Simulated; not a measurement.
# The crystal structure of Cd₂TeSe

Cd₂TeSe (space group P4̄m2, No. 115), a = 4.451 Å and c = 6.269 Å. This is the relaxed structure, by PBEsol.

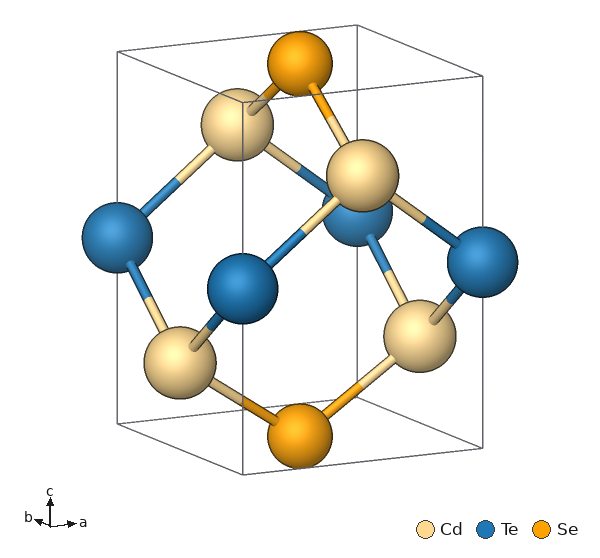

The picture shows more atoms than one cell owns: a corner is shared by eight cells, an edge by four and a face by two. That gives:

| element | place | drawn | share of each | atoms |
| --- | --- | --- | --- | --- |
| Cd | on a face | 4 | 1/2 | 2 |
| Te | on an edge | 4 | 1/4 | 1 |
| Se | on a face | 2 | 1/2 | 1 |

So the cell holds 2 Cd, 1 Te and 1 Se, which is one formula unit of Cd₂TeSe.

Its volume is 124.21 Å³ and the atoms in it weigh 431.40 u, so the density is 431.40 × 1.6605 / 124.21 = 5.77 g/cm³.

The run says nothing on whether this crystal structure is the stable one.

Run time: 37 s on 4 threads of Arm Neoverse V2, shared host (cell relaxation, PBEsol, Cd2TeSe, 4 atoms, k-mesh 8×8×6, cutoff 420 eV).
